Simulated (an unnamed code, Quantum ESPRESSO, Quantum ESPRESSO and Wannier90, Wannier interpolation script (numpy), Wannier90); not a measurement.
# Spin Hall response of Tc

Wanted: a Wannier model of Tc with spin–orbit coupling and its spin Hall conductivity.

Method: PBE, plane waves, spinors with spin–orbit coupling; Wannier interpolation, in Quantum ESPRESSO and Wannier90.

## (1) Starting point

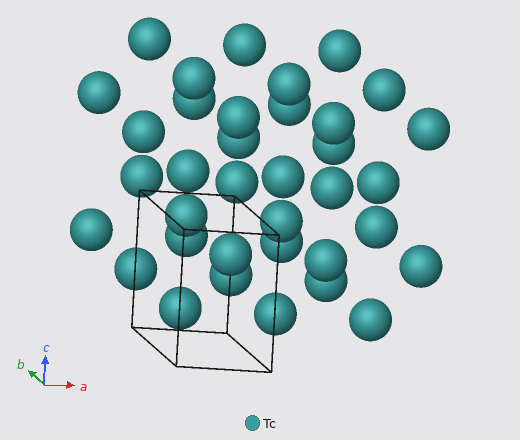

The cell as given, from a free direction (technetium teal). 3×3×2 cells are drawn.

The cell is taken from the Crystallography Open Database. 

## (2) The state with spin–orbit coupling

A spin Hall current needs spin–orbit coupling here, so the states are spinors from the start. The run fixes the density and the energy scale for the windows of the Wannier step.

File scf.in:

```
&control
  calculation = 'scf', prefix = 'w', outdir = './tmp', pseudo_dir = './pseudo'
/
&system
  ibrav = 0, nat = 2, ntyp = 1
  ecutwfc = 71
  occupations = 'smearing', smearing = 'fd', degauss = 0.003675
  nbnd = 55
  noncolin = .true., lspinorb = .true.
/
&electrons
  conv_thr = 1e-09, mixing_beta = 0.4, mixing_mode = 'plain', electron_maxstep = 100
/
CELL_PARAMETERS angstrom
 2.74000000 0.00000000 0.00000000
 -1.37000000 2.37290961 0.00000000
 0.00000000 0.00000000 4.39800000
ATOMIC_SPECIES
 Tc 1.0 Tc.upf
ATOMIC_POSITIONS crystal
 Tc 0.33333333 0.66666667 0.25000000
 Tc 0.66666667 0.33333333 0.75000000
K_POINTS automatic
 9 9 5 0 0 0
```

Launch:

```sh
OMP_NUM_THREADS=1 mpirun -n 2 pw.x -nk 2 -in scf.in > scf.out
```

Log:

```text
[excerpt: banner, timings and solver notes left out]
Program PWSCF v.7.5 starts
     bravais-lattice index     =            0
     lattice parameter (alat)  =       5.1778  a.u.
     unit-cell volume          =     192.9672 (a.u.)^3
     number of atoms/cell      =            2
     number of atomic types    =            1
     number of electrons       =        30.00
     number of Kohn-Sham states=           55
     kinetic-energy cutoff     =      71.0000  Ry
     charge density cutoff     =     284.0000  Ry
     scf convergence threshold =      1.0E-09
     mixing beta               =       0.4000
     number of iterations used =            8  plain     mixing
     Exchange-correlation= PBE
                           (   1   4   3   4   0   0   0)
     Non magnetic calculation with spin-orbit
     celldm(1)=   5.177850  celldm(2)=   0.000000  celldm(3)=   0.000000
     celldm(4)=   0.000000  celldm(5)=   0.000000  celldm(6)=   0.000000
     crystal axes: (cart. coord. in units of alat)
               a(1) = (   1.000000   0.000000   0.000000 )
               a(2) = (  -0.500000   0.866025   0.000000 )
               a(3) = (   0.000000   0.000000   1.605109 )
     reciprocal axes: (cart. coord. in units 2 pi/alat)
               b(1) = (  1.000000  0.577350 -0.000000 )
               b(2) = (  0.000000  1.154701  0.000000 )
               b(3) = (  0.000000 -0.000000  0.623010 )
     PseudoPot. # 1 for Tc read from file:
     ./pseudo/Tc.upf
     Pseudo is Norm-conserving + core correction, Zval = 15.0
     Generated using ONCVPSP code by D. R. Hamann
     atomic species   valence    mass     pseudopotential
     Tc               15.00     1.00000     Tc( 1.00)
     24 Sym. Ops., with inversion, found (12 have fractional translation)
   Cartesian axes
     site n.     atom                  positions (alat units)
         1        Tc     tau(   1) = (  -0.0000000   0.5773503   0.4012774  )
         2        Tc     tau(   2) = (   0.5000000   0.2886751   1.2038321  )
     number of k points=    36  Fermi-Dirac smearing, width (Ry)=  0.0037
                       cart. coord. in units 2pi/alat
        k(    1) = (   0.0000000   0.0000000   0.0000000), wk =   0.0024691
        k(    2) = (   0.0000000   0.0000000   0.1246021), wk =   0.0049383
        k(    3) = (   0.0000000   0.0000000   0.2492042), wk =   0.0049383
        k(    4) = (   0.0000000   0.1283001   0.0000000), wk =   0.0148148
        k(    5) = (   0.0000000   0.1283001   0.1246021), wk =   0.0296296
        k(    6) = (   0.0000000   0.1283001   0.2492042), wk =   0.0296296
        k(    7) = (   0.0000000   0.2566001   0.0000000), wk =   0.0148148
[... cut ...]
   -15.3843 -15.3843 -15.3395 -15.3395 -15.1611 -15.1611 -15.0915 -15.0915
    17.8566  17.8566  19.2237  19.2237  19.2749  19.2749  19.7376  19.7376
    20.6874  20.6874  20.7749  20.7749  22.5954  22.5954  24.8789  24.8789
    24.9951  24.9951  25.3321  25.3321  30.6330  30.6330  30.6529  30.6529
    30.7121  30.7121  37.2644  37.2644  38.5177  38.5177  38.5760  38.5760
    38.8366  38.8366  38.9080  38.9080  38.9186  38.9186  47.2368
          k = 0.3333 0.5774 0.1246 (  1947 PWs)   bands (ev):
   -43.8806 -43.8806 -43.8806 -43.8806 -18.1582 -18.1582 -18.1498 -18.1498
   -15.4896 -15.4896 -15.3201 -15.3201 -15.1415 -15.1415 -14.9998 -14.9998
    18.1706  18.1706  19.0501  19.0501  19.1061  19.1061  19.7551  19.7551
    20.7524  20.7524  20.7918  20.7918  22.4895  22.4895  24.3638  24.3638
    25.0454  25.0454  25.0993  25.0993  30.9578  30.9578  31.0234  31.0234
    31.6847  31.6847  36.3475  36.3475  36.6308  36.6308  36.7751  36.7751
    39.8632  39.8632  41.0603  41.0603  41.1579  41.1579  46.9040
          k = 0.3333 0.5774 0.2492 (  1950 PWs)   bands (ev):
   -43.8805 -43.8805 -43.8805 -43.8805 -18.1808 -18.1808 -18.1527 -18.1527
   -15.5800 -15.5800 -15.3296 -15.3296 -15.1107 -15.1107 -14.8912 -14.8912
    18.7970  18.7970  18.8496  18.8496  18.9527  18.9527  19.6173  19.6173
    20.8348  20.8348  20.8527  20.8527  22.3813  22.3813  22.9526  22.9526
    25.2098  25.2098  25.2370  25.2370  31.7332  31.7332  31.8276  31.8276
    33.5042  33.5042  35.0268  35.0268  35.0291  35.0291  35.1681  35.1681
    42.2341  42.2341  42.8147  42.8147  42.8639  42.8639  44.9947
     the Fermi energy is    22.7137 ev
!    total energy              =    -339.36827664 Ry
     estimated scf accuracy    <          7.7E-11 Ry
     smearing contrib. (-TS)   =      -0.00100485 Ry
     internal energy E=F+TS    =    -339.36727179 Ry
     The total energy is F=E-TS. E is the sum of the following terms:
     one-electron contribution =     -46.03627240 Ry
     hartree contribution      =      44.42644397 Ry
     xc contribution           =     -54.40348830 Ry
     ewald contribution        =    -283.35395506 Ry
     convergence has been achieved in   8 iterations
     XML data file, charge density, pseudopotentials, collected wavefunctions
     Called by init_run:
     Called by electrons:
     Called by c_bands:
     Called by *egterg:
     Called by h_psi:
                                        0.00s GPU  (     642 calls)
     General routines
     Parallel routines
=------------------------------------------------------------------------------=
   JOB DONE.
=------------------------------------------------------------------------------=
=------------------------------------------------------------------------------=
   JOB DONE.
=------------------------------------------------------------------------------=
```

Run time: 60 s. Hardware: 2 MPI ranks of Arm Neoverse V1, shared host.

Numbers from this step:

```
Fermi energy : 22.71 eV
```

The run, held to time reversal, converged; its Fermi energy lies at 22.71 eV on this program's zero.

## (3) States along a path

A path that lies mostly off the mesh serves as the test of the interpolation.

File bands.in:

```
&control
  calculation = 'bands', prefix = 'w', outdir = './tmp', pseudo_dir = './pseudo', verbosity = 'low'
/
&system
  ibrav = 0, nat = 2, ntyp = 1
  ecutwfc = 71
  occupations = 'smearing', smearing = 'fd', degauss = 0.003675
  nbnd = 55
  noncolin = .true., lspinorb = .true.
/
&electrons
  conv_thr = 1e-09, mixing_beta = 0.4, mixing_mode = 'plain', electron_maxstep = 100, diago_full_acc = .true.
/
CELL_PARAMETERS angstrom
 2.74000000 0.00000000 0.00000000
 -1.37000000 2.37290961 0.00000000
 0.00000000 0.00000000 4.39800000
ATOMIC_SPECIES
 Tc 1.0 Tc.upf
ATOMIC_POSITIONS crystal
 Tc 0.33333333 0.66666667 0.25000000
 Tc 0.66666667 0.33333333 0.75000000
K_POINTS crystal_b
6
 0.00000000 0.00000000 0.00000000 10
 0.50000000 0.00000000 0.00000000 10
 0.33333333 0.33333333 0.00000000 10
 0.00000000 0.00000000 0.00000000 10
 0.00000000 0.00000000 0.50000000 10
 0.50000000 0.00000000 0.50000000 10
```

Launch:

```sh
OMP_NUM_THREADS=1 mpirun -n 2 pw.x -nk 2 -in bands.in > bands.out
```

Log:

```text
[excerpt: banner, timings and solver notes left out]
[banner, memory and clock lines left out]
     bravais-lattice index     =            0
     lattice parameter (alat)  =       5.1778  a.u.
     unit-cell volume          =     192.9672 (a.u.)^3
     number of atoms/cell      =            2
     number of atomic types    =            1
     number of electrons       =        30.00
     number of Kohn-Sham states=           55
     kinetic-energy cutoff     =      71.0000  Ry
     charge density cutoff     =     284.0000  Ry
     Exchange-correlation= PBE
[...]
-43.8982 -43.8982 -43.8982 -43.8982 -18.1563 -18.1563 -18.1563 -18.1563
   -15.4524 -15.4524 -15.4524 -15.4524 -14.8739 -14.8739 -14.8739 -14.8739
    17.3160  17.3160  17.3160  17.3160  18.9295  18.9295  18.9295  18.9295
    22.7600  22.7600  22.7600  22.7600  24.0540  24.0540  24.0540  24.0540
    25.8328  25.8328  25.8328  25.8328  27.0084  27.0084  27.0084  27.0084
    34.0662  34.0662  34.0662  34.0662  39.0863  39.0863  39.0863  39.0863
    40.4001  40.4001  40.4001  40.4001  44.3104  44.3104  44.3104
     XML data file, pseudopotentials, collected wavefunctions
                                        0.00s GPU  (     978 calls)
                                        0.00s GPU  (     978 calls)
```

Elapsed: 67 s, on 2 MPI ranks.

## (4) States on the Wannier mesh

This interface needs every point of a uniform mesh, without symmetry, and many empty states for the outer window.

File nscf.in:

```
&control
  calculation = 'nscf', prefix = 'w', outdir = './tmp', pseudo_dir = './pseudo', verbosity = 'low'
/
&system
  ibrav = 0, nat = 2, ntyp = 1
  ecutwfc = 71
  occupations = 'smearing', smearing = 'fd', degauss = 0.003675
  nbnd = 90
  noncolin = .true., lspinorb = .true.
  nosym = .true., noinv = .true.
/
&electrons
  conv_thr = 1e-09, mixing_beta = 0.4, mixing_mode = 'plain', electron_maxstep = 100, diago_full_acc = .true.
/
CELL_PARAMETERS angstrom
 2.74000000 0.00000000 0.00000000
 -1.37000000 2.37290961 0.00000000
 0.00000000 0.00000000 4.39800000
ATOMIC_SPECIES
 Tc 1.0 Tc.upf
ATOMIC_POSITIONS crystal
 Tc 0.33333333 0.66666667 0.25000000
 Tc 0.66666667 0.33333333 0.75000000
K_POINTS crystal
108
 0.0000000000 0.0000000000 0.0000000000 0.00925926
 0.0000000000 0.0000000000 0.3333333333 0.00925926
 0.0000000000 0.0000000000 0.6666666667 0.00925926
 ... (the rest of the uniform mesh)
```

Launch:

```sh
OMP_NUM_THREADS=1 mpirun -n 2 pw.x -nk 2 -in nscf.in > nscf.out
```

Log:

```text
[excerpt: banner, timings and solver notes left out]
[banner, memory and clock lines left out]
     bravais-lattice index     =            0
     lattice parameter (alat)  =       5.1778  a.u.
     unit-cell volume          =     192.9672 (a.u.)^3
     number of atoms/cell      =            2
     number of atomic types    =            1
     number of electrons       =        30.00
     number of Kohn-Sham states=           90
     kinetic-energy cutoff     =      71.0000  Ry
     charge density cutoff     =     284.0000  Ry
[...]
Dense  grid:    15597 G-vectors     FFT dimensions: (  27,  27,  45)
     The potential is recalculated from file :
     ./tmp/w.save/charge-density
     Starting wfcs are   40 randomized atomic wfcs +   50 random wfcs
     Band Structure Calculation
     End of band structure calculation
     Number of k-points >= 100: set verbosity='high' to print the bands.
     the Fermi energy is    22.6256 ev
     (compare with:    22.7137 eV, computed in scf)
     XML data file, pseudopotentials, collected wavefunctions
                                        0.00s GPU  (    1966 calls)
                                        0.00s GPU  (    1966 calls)
```

It took 4.9 min on 2 MPI ranks.

## (5) Overlaps, projections and spin matrices

Overlaps between neighbouring points give spreads and the position operator; the spin matrices serve the spin current.

File pw2wan.in:

```
&inputpp
  outdir = './tmp', prefix = 'w', seedname = 'w'
  write_mmn = .true., write_amn = .true., write_spn = .true., spn_formatted = .true.
/
```

Launch:

```sh
OMP_NUM_THREADS=1 mpirun -n 2 pw2wannier90.x -in pw2wan.in > pw2wannier90.out
```

Log:

```text
[excerpt: banner, timings and solver notes left out]
[banner, memory and clock lines left out]
     Reading nscf_save data
     ./tmp/w.save/
     IMPORTANT: XC functional enforced from input :
     Exchange-correlation= PBE
                           (   1   4   3   4   0   0   0)
     Any further DFT definition will be discarded
     Please, verify this is what you really want
     Reading collected, re-writing distributed wavefunctions
      Spin CASE ( non-collinear )
  Wannier mode is: standalone
  -----------------
  *** Reading nnkp
  -----------------
[...]
-0.000005    0.577353    0.401277  1  1  1    1.000000
[... cut ...]
  *** Compute  A projections
  Number of local k points =      108
  AMN calculated
  ---------------
  *** Compute  M
  ---------------
  Number of local k points =      108
  MMN calculated
  ------------------
  *** Compute  Spin
  ------------------
  Number of local k points =      108
  SPIN calculated
  *** Orbital terms are not computed
  *** SHC terms are not computed
  ----------------
  *** Write bands
  ----------------
  *** Plot info is not printed
  *** Parity info is not printed
  ------------
  *** Stop pp
  ------------
     Internal routines:
     Internal routines:
```

Run time: 66 s. Hardware: 2 MPI ranks; 2.2 min of CPU time.

## (6) Wannier90

Wannier90 first disentangles the subspace, then fixes the gauge.

File w.win:

```
num_wann = 36
num_bands = 74
exclude_bands = 1-16
dis_win_max = 66.72
dis_froz_max = 25.71
dis_num_iter = 200
dis_conv_tol = 1e-7
dis_mix_ratio = 0.8
num_iter = 200
conv_tol = 1e-6
conv_window = 4
num_print_cycles = 50
guiding_centres = true
spinors = true
spn_formatted = true
write_u_matrices = true
begin projections
f=0.333333,0.666667,0.250000:s;p;d
f=0.666667,0.333333,0.750000:s;p;d
end projections
begin unit_cell_cart
ang
 2.74000000 0.00000000 0.00000000
 -1.37000000 2.37290961 0.00000000
 0.00000000 0.00000000 4.39800000
end unit_cell_cart
begin atoms_frac
Tc 0.33333333 0.66666667 0.25000000
Tc 0.66666667 0.33333333 0.75000000
end atoms_frac
mp_grid = 6 6 3
begin kpoints
 0.0000000000 0.0000000000 0.0000000000
 0.0000000000 0.0000000000 0.3333333333
 0.0000000000 0.0000000000 0.6666666667
 ... (the rest of the uniform mesh)
end kpoints
```

Launch:

```sh
OMP_NUM_THREADS=1 mpirun -n 2 wannier90.x w > wannier90.out
```

Log:

```text
[excerpt: banners, tables of k-points and intermediate centres left out]
                                    SYSTEM
                                    ------
                              Lattice Vectors (Ang)
                    a_1     2.740000   0.000000   0.000000
                    a_2    -1.370000   2.372910   0.000000
                    a_3     0.000000   0.000000   4.398000
                   Unit Cell Volume:      28.59479  (Ang^3)
                        Reciprocal-Space Vectors (Ang^-1)
                    b_1     2.293133   1.323941  -0.000000
                    b_2     0.000000   2.647882   0.000000
                    b_3     0.000000  -0.000000   1.428646
 *----------------------------------------------------------------------------*
 |   Site       Fractional Coordinate          Cartesian Coordinate (Ang)     |
 +----------------------------------------------------------------------------+
 | tc   1   0.33333   0.66667   0.25000   |   -0.00000   1.58194   1.09950    |
 | tc   2   0.66667   0.33333   0.75000   |    1.37000   0.79097   3.29850    |
 *----------------------------------------------------------------------------*
                                ------------
                                K-POINT GRID
[... cut ...]
  WF centre and spread   18  ( -0.027389,  1.450941,  1.103297 )     0.90022255
  WF centre and spread   19  (  0.674858,  0.414070,  3.010923 )     1.24239460
  WF centre and spread   20  (  0.674605,  0.413997,  3.011242 )     1.24251928
  WF centre and spread   21  (  1.735224,  0.456233,  3.745372 )     1.18567961
  WF centre and spread   22  (  1.734765,  0.456117,  3.745479 )     1.18578541
  WF centre and spread   23  (  1.991524,  0.462258,  2.936774 )     1.21739530
  WF centre and spread   24  (  1.991739,  0.462138,  2.936958 )     1.21749414
  WF centre and spread   25  (  1.360225,  1.396283,  2.876838 )     1.19802746
  WF centre and spread   26  (  1.360262,  1.396275,  2.876792 )     1.19805912
  WF centre and spread   27  (  1.373856,  0.784682,  3.223627 )     0.85371159
  WF centre and spread   28  (  1.373885,  0.784642,  3.223494 )     0.85380214
  WF centre and spread   29  (  1.041383,  0.653088,  3.590604 )     1.08186748
  WF centre and spread   30  (  1.041785,  0.653378,  3.590137 )     1.08157301
  WF centre and spread   31  (  1.389739,  1.388606,  3.727855 )     1.19652726
  WF centre and spread   32  (  1.389754,  1.388636,  3.727916 )     1.19660402
  WF centre and spread   33  (  1.364667,  0.639877,  3.286146 )     0.89431502
  WF centre and spread   34  (  1.364702,  0.639901,  3.286130 )     0.89430161
  WF centre and spread   35  (  1.396954,  0.921930,  3.294642 )     0.90008777
  WF centre and spread   36  (  1.396932,  0.921940,  3.294640 )     0.90010376
  Sum of centres and spreads ( 24.660030, 42.712383, 79.163957 )    39.08123865
         Spreads (Ang^2)       Omega I      =    30.778120334
        ================       Omega D      =     0.033038915
                               Omega OD     =     8.270079367
    Final Spread (Ang^2)       Omega Total  =    39.081238616
 Writing checkpoint file w.chk... done
 *---------------------------------------------------------------------------*
 |                               PLOTTING                                    |
 *---------------------------------------------------------------------------*
 *===========================================================================*
 *===========================================================================*
 All done: wannier90 exiting
```

Wannier90's subspace iteration was stopped at its cap, which is common practice; the check of the interpolation is the first test of the model.

Numbers from this step:

```yaml
gauge_invariant_spread: 30.78 Å²
diagonal_spread: 0.03304 Å²
off_diagonal_spread: 8.270 Å²
total_spread: 39.08 Å²
```

[end of part 1 of 2]

[Logs and program files are shortened in this print: banners, set-up blocks, solver, clock and traceback lines can be left out without a mark of their own.]

[Logs are printed without paths, hosts, clocks, repeated set-up lines and the standing remarks that a program may print on its own settings, such as how far it seeks lower states.]

[Hosts, paths, dates, database ids (printed as entryN), source tags and the programs' standing remarks are cut or masked in the printed files.]

[Where a cell is said to come from a database of computed structures, the database is the Materials Project.]

[Lattice constants of own cells that a recipe calls measured were typed without a cited source.]
